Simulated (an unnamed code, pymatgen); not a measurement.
# Which functional gets the lattice constants of PtGe right?

PtGe (space group Pnma, No. 62), a = 5.719 Å, b = 3.697 Å and c = 6.084 Å, as measured (Acta Crystallographica B 29, 1991 (1973)). The cell and the atoms were relaxed at zero pressure with eight functionals in the unnamed code.

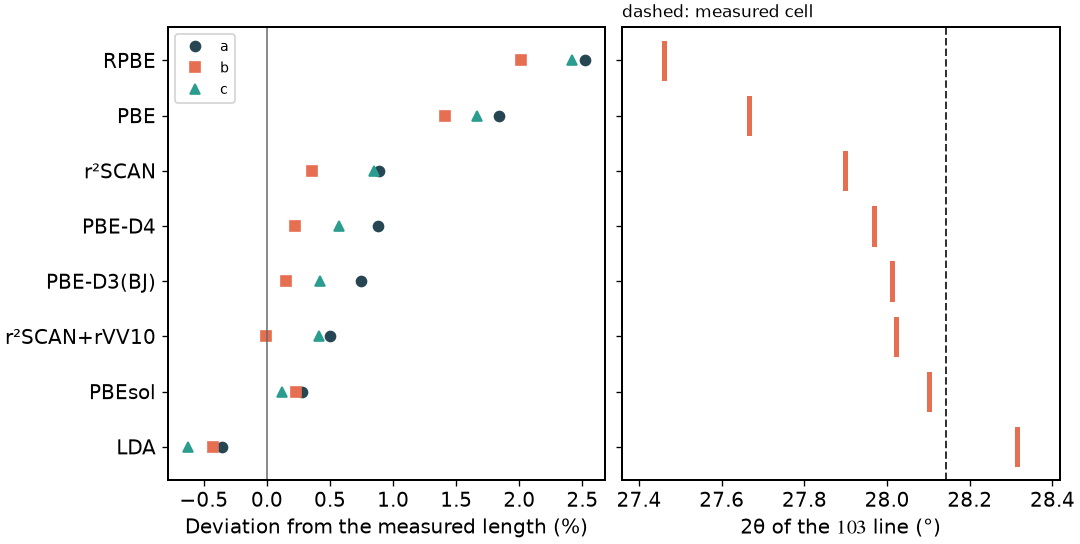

PBEsol comes closest to the measured volume (+0.6 %); LDA gives the smallest cell (−1.4 %) and RPBE the largest (+7.1 %). LDA, PBEsol and PBE follow in their usual order: LDA binds most strongly, PBE least. The dispersion correction in PBE-D3(BJ) makes the cell's volume 3.5 % smaller than with PBE alone. In a powder pattern that matters: with X-rays of 0.9294 Å the (103) line stands at 28.14° for the measured cell and between 27.46° and 28.31° for the computed ones. The computed cells leave out thermal expansion and zero-point motion, which usually make a real cell slightly larger; the temperature of the measurement isn't recorded.

```
  functional  a (Å)  b (Å)  c (Å)  volume (%)
    measured  5.719  3.697  6.084            
         LDA  5.699  3.681  6.046        −1.4
      PBEsol  5.735  3.705  6.091        +0.6
r²SCAN+rVV10  5.748  3.697  6.109        +0.9
  PBE-D3(BJ)  5.762  3.703  6.109        +1.3
      PBE-D4  5.769  3.705  6.119        +1.7
      r²SCAN  5.770  3.710  6.136        +2.1
         PBE  5.824  3.749  6.185        +5.0
        RPBE  5.863  3.771  6.231        +7.1
```

Wall times of the underlying runs (GePt), all on 4 threads of Arm Neoverse V1, shared host:

| program | run | level | atoms | k-mesh | cutoff | wall time |
| --- | --- | --- | --- | --- | --- | --- |
| pymatgen | X-ray powder pattern | – | – | – | – | 2.8 s |
| unnamed code | cell relaxation | PBE | 8 | 6×9×6 | 420 eV | 2.1 min |
| unnamed code | cell relaxation | LDA | 8 | 6×9×6 | 420 eV | 70 s |
| unnamed code | cell relaxation | PBEsol | 8 | 6×9×6 | 420 eV | 70 s |
| unnamed code | cell relaxation | PBE-D3(BJ) | 8 | 6×9×6 | 420 eV | 91 s |
| unnamed code | cell relaxation | PBE-D4 | 8 | 6×9×6 | 420 eV | 73 s |
| unnamed code | cell relaxation | RPBE | 8 | 6×9×6 | 420 eV | 90 s |
| unnamed code | cell relaxation | r2SCAN | 8 | 6×9×6 | 500 eV | 2.9 min |
| unnamed code | cell relaxation | r2SCAN+rVV10 | 8 | 6×9×6 | 500 eV | 3.6 min |
